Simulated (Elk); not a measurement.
# How all numerical settings together moves the magnetism of KCrF3

Aim: see how far moments and order energies of KCrF3 move with all numerical settings together, and what each rung costs.

Program: Elk 11.2.3 (patched build). Level of theory: PBE with U = 3.50 eV on Cr d; all-electron APW+lo, Dirac cores, scalar-relativistic bands. Results are calculated unless marked as measured.

**1. The starting structure**

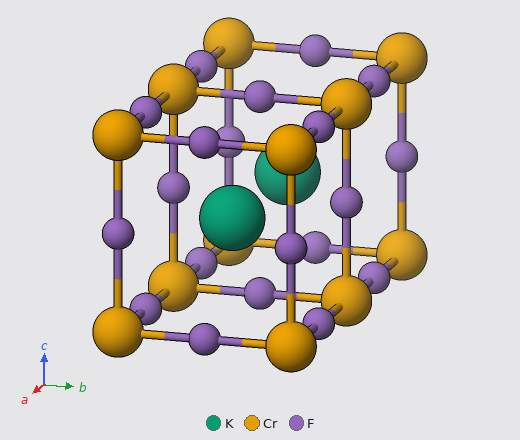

The cell as given, slightly off an axis (potassium teal, chromium orange, fluorine purple). 2×1×1 cells are drawn. Some periodic images of atoms are drawn too.

The cell comes from a database of computed structures and need not be the stable phase.

**2. Rung 1 (rgkmax 5, mesh 2×2×2), start ferro +**

Several settings change at once from rung to rung, from a quick look to a careful run; the headings and inputs name them.

Moments are seeded by fields in the spheres (the last three columns under atoms), set against the wanted direction and reduced each loop.

Input file elk.in:

```
tasks
  0

xctype
  20

rgkmax
  5.0

nempty
  4

swidth
  0.002

reducebf
  0.6

epsengy
  1e-05

maxscl
  100

lmaxi
  2

lmaxapw
  6

lmaxo
  4

gmaxvr
  10.0

spinpol
  .true.

sppath
  './'

avec
  7.73580176103 0.00000000000 0.00000000000
  0.00000000000 7.73580176103 0.00000000000
  0.00000000000 0.00000000000 8.69394392882

atoms
  3
  'K.in'
  1
  0.5000000000 0.5000000000 0.5000000000   0.000000 0.000000 0.000000
  'Cr.in'
  1
  0.0000000000 0.0000000000 0.0000000000   0.000000 0.000000 -0.225000
  'F.in'
  3
  0.0000000000 0.0000000000 0.5000000000   0.000000 0.000000 0.000000
  0.0000000000 0.5000000000 0.0000000000   0.000000 0.000000 0.000000
  0.5000000000 0.0000000000 0.0000000000   0.000000 0.000000 0.000000

ngridk
  2 2 2

dft+u
  1 1
  2 2 0.128623 0.000000
```

Run with:

```console
$ OMP_NUM_THREADS=4 elk
```

Numbers of over 12 decimals in the logs are rounded to 6 here.

Log:

```text
Warning(init1): few empty states an atom for a second variation :    4.000000000
 they are its basis, with spin, DFT+U, afieldc (12 by default), in Hartree-Fock and RDMFT; 30 and more for pressures
Warning(gndstate): forces or DFT+U at lmaxo under 8 : 4
  [figures from our tests cut]: type lmaxo 8 and lmaxapw 10

--- INFO.OUT ---
┌─────────────────────────┐
│ Elk code version 11.2.3 │
└─────────────────────────┘

All units are atomic (Hartree, Bohr, etc.)

┌─────────────────────────────────────────────────┐
│ Ground-state run starting from atomic densities │
└─────────────────────────────────────────────────┘

Lattice vectors :
   7.735801761       0.000000000       0.000000000
   0.000000000       7.735801761       0.000000000
   0.000000000       0.000000000       8.693943929

Species : 1 (K)
 parameters loaded from : K.in
 name : potassium
 nuclear charge    :   -19.00000000
 electronic charge :    19.00000000
 atomic mass :    71271.84090
 muffin-tin radius :    2.400000000
 number of radial points in muffin-tin :    993
 inner part over the whole radius :   0.9891652203E-02
 number on inner part of muffin-tin    :    697
 approximate nuclear radius :   0.6514746337E-04
 number of mesh points to nuclear radius :    319
 atomic positions (lattice), magnetic fields (Cartesian) :
  1 :   0.00000000  0.00000000  0.00000000    0.00000000  0.00000000  0.00000000

Species : 2 (Cr)
 parameters loaded from : Cr.in
 name : chromium
 nuclear charge    :   -24.00000000
 electronic charge :    24.00000000
 atomic mass :    94783.09202
 muffin-tin radius :    2.082491389
 number of radial points in muffin-tin :    993
 inner part over the whole radius :   0.9966004077E-02
 number on inner part of muffin-tin    :    697
 approximate nuclear radius :   0.6987106690E-04
 number of mesh points to nuclear radius :    331
 atomic positions (lattice), magnetic fields (Cartesian) :
  1 :   0.50000000  0.50000000  0.50000000    0.00000000  0.00000000 -0.22500000

Species : 3 (F)
 parameters loaded from : F.in
 name : fluorine
 nuclear charge    :   -9.000000000
 electronic charge :    9.000000000
 atomic mass :    34631.97045
 muffin-tin radius :    1.735409491
 number of radial points in muffin-tin :    593
 inner part over the whole radius :   0.9889137930E-02
 number on inner part of muffin-tin    :    408
 approximate nuclear radius :   0.5278478738E-04
 number of mesh points to nuclear radius :    176
 atomic positions (lattice), magnetic fields (Cartesian) :
  1 :   0.50000000  0.50000000  0.00000000    0.00000000  0.00000000  0.00000000
  2 :   0.50000000  0.00000000  0.50000000    0.00000000  0.00000000  0.00000000
  3 :   0.00000000  0.50000000  0.50000000    0.00000000  0.00000000  0.00000000

Total number of atoms per unit cell :    5
Total muffin-tin volume :    161.4133746
 ratio of muffin-tin to unit cell volume :   0.3102501631

Spin treatment :
 spin-polarised
 global magnetic field (Cartesian) :    0.000000000       0.000000000       0.000000000
 collinear magnetisation in z-direction

Number of Bravais lattice symmetries :   16
Number of crystal symmetries         :   16
Crystal has inversion symmetry
Real symmetric eigensolver will be used

k-point grid :      2     2     2
k-point offset :    0.000000000       0.000000000       0.000000000
k-point set is reduced with full crystal symmetry group
Total number of k-points :        6

Muffin-tin radius times maximum |G+k| :    5.000000000
 using average radius
Maximum |G+k| for APW functions       :    2.580320244
Maximum (1/2)|G+k|²                   :    3.329026281
Maximum |G| for potential and density :    10.00000000
Constant for pseudocharge density :    6
 order of it for each species :   11  11  11
 order of it for pair densities of each species (exact exchange by exxq0 0: 11) :    6   4   3
Radial integration step length :    1

G-vector grid sizes :     25    25    28
Number of G-vectors :     8803

Maximum angular momentum used for
 APW functions            :    6
 outer part of muffin-tin :    4
 inner part of muffin-tin :    2

Number of empty states         :     20
Total number of valence states :     86
Total number of core states    :     26

Third-order local-orbitals added for an l without core states : T
Total number of local-orbitals :     64

Exchange-correlation functional :     20     0     0
 Perdew-Burke-Ernzerhof, Phys. Rev. Lett. 77, 3865 (1996)
 gradient requirement :    1
 generalised gradient approximation (GGA)

DFT+U calculation
 fully localised limit (FLL)
 see Phys. Rev. B 52, R5467 (1995)
 species : 2 (Cr), l = 2, U =   0.12862300, J =   0.00000000

Smearing type :    3
 Fermi-Dirac
Smearing width :   0.2000000000E-02
Effective electronic temperature (K) :    631.5500496

Mixing type :    3
 Broyden mixing, J. Phys. A: Math. Gen. 17, L317 (1984)

Kohn-Sham potential initialised from atomic data

┌──────────────────────────────┐
│ Self-consistent loop started │
└──────────────────────────────┘

┌─────────────────┐
│ Loop number : 1 │
└─────────────────┘

Energies :
 Fermi                       :     0.136473
 sum of occupied eigenvalues :     -1119.2925020507
 electron kinetic            :      1968.6246379937
 core electron kinetic       :      1758.0578039907
 Coulomb                     :     -3807.7103898959
 Coulomb potential           :     -2942.4215009456
 nuclear-nuclear             :     -315.19299721952
 electron-nuclear            :     -4053.0038223133
 Hartree                     :      560.48642963696
 Madelung                    :     -2336.4996394231
 xc potential                :     -145.34241137258
 xc effective B-field        :    -0.210200
 external B-field            :      0.000000
 exchange                    :     -110.83035056334
 correlation                 :     -2.725775
 DFT+U                       :     0.129962
 electron entropic           :    -0.72963595083102E-03
 total energy                :     -1952.5126457548
 (external B-field energy excluded from total)

Density of states at Fermi energy :    51.84483355
 (states/Hartree/unit cell)

Estimated indirect band gap :   0.5252482026E-02
 from k-point 4 to k-point 5
Estimated direct band gap   :   0.7471632154E-02
 at k-point 4

Charges :
 core                        :    26.00000000
 valence                     :    44.00000000
 interstitial                :    5.182876241
 muffin-tins (core leakage)
  species : 1 (K)
   atom 1                    :    17.53928927     ( -0.1023911373E-06)
  species : 2 (Cr)
   atom 1                    :    21.17600166     ( -0.2143178239E-06)
  species : 3 (F)
   atom 1                    :    8.685420100     ( -0.2831609165E-06)
   atom 2                    :    8.708206366     ( -0.2831573940E-06)
   atom 3                    :    8.708206366     ( -0.2831573940E-06)
 total in muffin-tins        :    64.81712376
 total calculated charge     :    69.99664458
 total charge                :    70.00000000
 error                       :   0.3355420280E-02

Moments :
 interstitial                :   0.6962019159
 muffin-tins
  species : 1 (K)
   atom 1                    :   0.1359432098E-01
  species : 2 (Cr)
   atom 1                    :    2.901146143
  species : 3 (F)
   atom 1                    :   0.3423611572E-01
   atom 2                    :   0.5238864722E-01
   atom 3                    :   0.5238864722E-01
 total in muffin-tins        :    3.053753874
 total moment                :    3.749955790

[... earlier loops left out ...]

┌──────────────────┐
│ Loop number : 31 │
└──────────────────┘

Energies :
 Fermi                       :     0.131222
 sum of occupied eigenvalues :     -1114.9813911614
 electron kinetic            :      1968.9374953021
 core electron kinetic       :      1757.5424601352
 Coulomb                     :     -3808.0923997086
 Coulomb potential           :     -2936.9862392591
 nuclear-nuclear             :     -315.19299721952
 electron-nuclear            :     -4059.2157083437
 Hartree                     :      566.31630585461
 Madelung                    :     -2339.5992800791
 xc potential                :     -146.65751588031
 xc effective B-field        :    -0.275132
 external B-field            :      0.000000
 exchange                    :     -110.82207777877
 correlation                 :     -2.727452
 DFT+U                       :     0.189686
 electron entropic           :    -0.62974387306747E-04
 total energy                :     -1952.5148116992
 (external B-field energy excluded from total)

Density of states at Fermi energy :    3.207099166
 (states/Hartree/unit cell)

Estimated indirect band gap :   0.1466803675E-01
 from k-point 6 to k-point 1
Estimated direct band gap   :   0.5166692872E-01
 at k-point 4

Charges :
 core                        :    26.00000000
 valence                     :    44.00000000
 interstitial                :    5.181298257
 muffin-tins (core leakage)
  species : 1 (K)
   atom 1                    :    17.57900800     ( -0.1018895865E-06)
  species : 2 (Cr)
   atom 1                    :    21.80939100     ( -0.2143423412E-06)
  species : 3 (F)
   atom 1                    :    8.445561012     ( -0.2831297170E-06)
   atom 2                    :    8.492370865     ( -0.2831229917E-06)
   atom 3                    :    8.492370865     ( -0.2831229917E-06)
 total in muffin-tins        :    64.81870174
 total calculated charge     :    69.99675974
 total charge                :    70.00000000
 error                       :   0.3240261025E-02

Moments :
 interstitial                :   0.4925309709
 muffin-tins
  species : 1 (K)
   atom 1                    :   0.6269475563E-03
  species : 2 (Cr)
   atom 1                    :    3.438858228
  species : 3 (F)
   atom 1                    :   0.3395483668E-01
   atom 2                    :   0.1703017888E-01
   atom 3                    :   0.1703017888E-01
 total in muffin-tins        :    3.507500370
 total moment                :    4.000031341

┌──────────────────────────────┐
│ Self-consistent loop stopped │
└──────────────────────────────┘

Warning : forces or DFT+U at lmaxo under 8 : 4

Wrote STATE.OUT
```

The job ended after 17 s (4 threads of Arm Neoverse V2, shared host; peak memory 0.16 GiB).

Spin moment in the muffin-tin sphere by atom:

| atom | spin moment in the muffin-tin sphere (μB) |
| --- | --- |
| K1 | 0.00 |
| Cr2 | 3.44 |
| F3 | 0.03 |
| F4 | 0.02 |
| F5 | 0.02 |

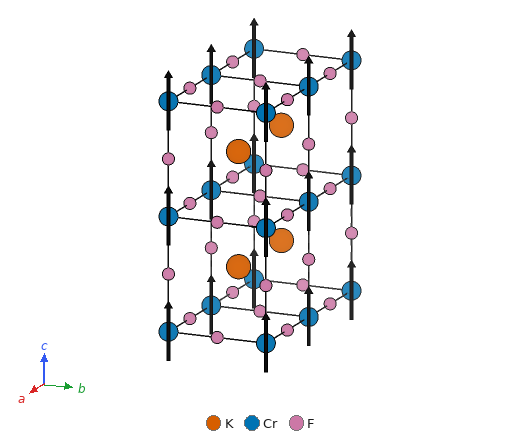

Spin moment in the muffin-tin sphere as arrows, the longest 3.44 μB. Up and down stand for the sign. Arrows give size and sign along the axis of quantisation, drawn up and down the page. 2×1×2 cells are drawn. Some periodic images of atoms are drawn too.

This step gave:

```
magnetization : 4.000 μB
final state   : ferromagnetic
```

After 31 cycles the largest moment stands at 3.44 μB.

**3. Rung 2 (rgkmax 6, mesh 4×4×4), start ferro +**

Changes to elk.in since step 2:

```diff
@@ -7,6 +7,6 @@
 rgkmax
-  5.0
+  6.0
 
 nempty
-  4
+  6
 
@@ -31,6 +31,6 @@
 lmaxo
-  4
+  6
 
 gmaxvr
-  10.0
+  12.0
 
@@ -62,3 +62,3 @@
 ngridk
-  2 2 2
+  4 4 4
```

Run with:

```console
$ OMP_NUM_THREADS=4 elk
```

Log:

```text
Warning(init1): few empty states an atom for a second variation :    6.000000000
 they are its basis, with spin, DFT+U, afieldc (12 by default), in Hartree-Fock and RDMFT; 30 and more for pressures
Warning(gndstate): forces or DFT+U at lmaxo under 8 : 6
  [figures from our tests cut]: type lmaxo 8 and lmaxapw 10

--- INFO.OUT ---
┌─────────────────────────┐
│ Elk code version 11.2.3 │
└─────────────────────────┘

All units are atomic (Hartree, Bohr, etc.)

┌─────────────────────────────────────────────────┐
│ Ground-state run starting from atomic densities │
└─────────────────────────────────────────────────┘

Lattice vectors :
   7.735801761       0.000000000       0.000000000
   0.000000000       7.735801761       0.000000000
   0.000000000       0.000000000       8.693943929

Species : 1 (K)
 muffin-tin radius :    2.400000000
 atomic positions (lattice), magnetic fields (Cartesian) :
  1 :   0.00000000  0.00000000  0.00000000    0.00000000  0.00000000  0.00000000

Species : 2 (Cr)
 muffin-tin radius :    2.082491389
 atomic positions (lattice), magnetic fields (Cartesian) :
  1 :   0.50000000  0.50000000  0.50000000    0.00000000  0.00000000 -0.22500000

Species : 3 (F)
 muffin-tin radius :    1.735409491
 atomic positions (lattice), magnetic fields (Cartesian) :
  1 :   0.50000000  0.50000000  0.00000000    0.00000000  0.00000000  0.00000000
  2 :   0.50000000  0.00000000  0.50000000    0.00000000  0.00000000  0.00000000
  3 :   0.00000000  0.50000000  0.50000000    0.00000000  0.00000000  0.00000000

Total number of atoms per unit cell :    5
Total muffin-tin volume :    161.4133746
 ratio of muffin-tin to unit cell volume :   0.3102501631

Spin treatment :
 spin-polarised
[...]
Madelung                    :     -2340.3667300636
 xc potential                :     -146.70297762282
 xc effective B-field        :    -0.279699
 external B-field            :      0.000000
 exchange                    :     -110.88450997609
 correlation                 :     -2.726729
 DFT+U                       :     0.198683
 electron entropic           :    -0.45193735034450E-06
 total energy                :     -1952.7678857351
 (external B-field energy excluded from total)

Density of states at Fermi energy :   0.1211778946E-01
 (states/Hartree/unit cell)

Estimated indirect band gap :   0.3158226613E-01
 from k-point 18 to k-point 1
Estimated direct band gap   :   0.6100826695E-01
 at k-point 13

Charges :
 core                        :    26.00000000
 valence                     :    44.00000000
 interstitial                :    4.923414952
 muffin-tins (core leakage)
  species : 1 (K)
   atom 1                    :    17.58368806     ( -0.1018884532E-06)
  species : 2 (Cr)
   atom 1                    :    21.87806486     ( -0.2143400781E-06)
  species : 3 (F)
   atom 1                    :    8.510460673     ( -0.2831271750E-06)
   atom 2                    :    8.552185726     ( -0.2831210311E-06)
   atom 3                    :    8.552185726     ( -0.2831210311E-06)
 total in muffin-tins        :    65.07658505
 total calculated charge     :    69.99996683
 total charge                :    70.00000000
 error                       :   0.3316847867E-04

Moments :
 interstitial                :   0.4275377431
 muffin-tins
  species : 1 (K)
   atom 1                    :   0.6808859467E-03
  species : 2 (Cr)
   atom 1                    :    3.494751473
  species : 3 (F)
   atom 1                    :   0.4231596961E-01
   atom 2                    :   0.1731807188E-01
   atom 3                    :   0.1731807188E-01
 total in muffin-tins        :    3.572384472
 total moment                :    3.999922216

┌──────────────────────────────┐
│ Self-consistent loop stopped │
└──────────────────────────────┘

Warning : forces or DFT+U at lmaxo under 8 : 6

Wrote STATE.OUT
```

Elapsed: 62 s, on 4 threads; peak memory 0.31 GiB.

[end of part 1 of 2]

[Logs and program files are shortened in this print: banners, set-up blocks, solver, clock and traceback lines can be left out without a mark of their own.]

[Logs are printed without paths, hosts, clocks, repeated set-up lines and the standing remarks that a program may print on its own settings, such as how far it seeks lower states.]

[Hosts, paths, dates, database ids (printed as entryN), source tags and the programs' standing remarks are cut or masked in the printed files.]

[Where a cell is said to come from a database of computed structures, the database is the Materials Project.]
